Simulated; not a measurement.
## Si (P6/mmm, 1 atom in the cell): heat capacity C_V against temperature, fitted and tested on a withheld row

This is not the structure that Si takes at ambient pressure and room temperature (diamond type); it is a model or a phase of other conditions.

System: Si (P6/mmm, 1 atom in the cell), 1 Si in the cell. Cell as run: a = 2.608, b = 2.608, c = 2.472 Å, angles 90.0, 90.0, 120.0°, 1 atoms. From the study “Lattice dynamics of Si (P6/mmm, 1 atom in the cell)”.

Method: DFT LDA, scalar-relativistic, plane waves, PAW. Settings shared by all rows: cutoff 420 eV, 18×18×16 k-mesh, 6×6×4 q-mesh, Methfessel-Paxton occupations, smearing width 0.15 eV. The program's warnings: eigensolver not converged. A phonon run warned that its eigensolver left some bands unconverged in a pass. These are harmonic frequencies at zero temperature: anharmonic shifts, linewidths and thermal expansion are left out.

Harmonic thermodynamic functions per atom, from the density of states. Interpolated from a 6×6×4 q mesh.

The table, with one value held back:

```csv
temperature (K),heat capacity C_V (J/mol-atom/K)
0,0.00
50,3.48
100,11.89
200,20.04
300,22.55
400,?
500,24.04
600,24.31
700,24.47
800,24.58
900,24.66
1000,24.71
```

Fit the rows given and predict the heat capacity C_V at temperature = 400 K.

**Law.** At high temperature the harmonic heat capacity approaches 3R as C_V = 3R (1 − Θ²/20T² + b/T⁴), a parabola in 1/T², with Θ the second-moment Debye temperature. Only rows above 0.85 × 3R are used. In symbols, C_V = c0 + c1 w + c2 w², w = 10⁴/T², with heat capacity C_V in J/mol-atom/K.

**Fit.** Least squares on 7 rows gives c0 = 24.939, c1 = -23.0725 and c2 = 14.1487.

```csv
temperature (K),w,computed,fit,computed − fit
300,0.11111,22.55,22.550,0.000
500,0.04,24.04,24.039,0.001
600,0.027778,24.31,24.309,0.001
700,0.020408,24.47,24.474,-0.004
800,0.015625,24.58,24.582,-0.002
900,0.012346,24.66,24.656,0.004
1000,0.01,24.71,24.710,0.000
```

The intercept, 24.94, stands against 3R = 24.94 J/(mol K). From the linear term, Θ = √(−20 × 10⁴ c1 / c0) = 430 K.

**Prediction.** At temperature = 400 K, w = 0.0625, so the law predicts 23.552 J/mol-atom/K. The computed value is 23.55 J/mol-atom/K, within one unit of its last digit of the prediction. The row lies between fitted rows, so this is an interpolation. The miss is of the size of the rounding of the printed values.

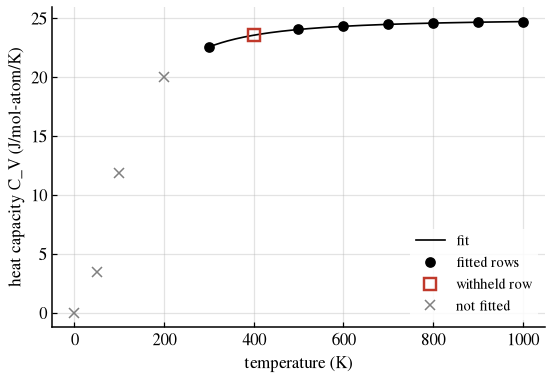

The rows, the fitted law and the withheld row.

Cost of the run (DFPT phonons, LDA, Si, 1 atom, k-mesh 18×18×16, cutoff 420 eV, q-mesh 6×6×4): 99 s of wall time on 4 threads of Intel Xeon 6975P-C (Granite Rapids), shared host.

[Logs are printed without paths, hosts, clocks, repeated set-up lines and the standing remarks that a program may print on its own settings, such as how far it seeks lower states.]

[Hosts, paths, dates, database ids (printed as entryN), source tags and the programs' standing remarks are cut or masked in the printed files.]
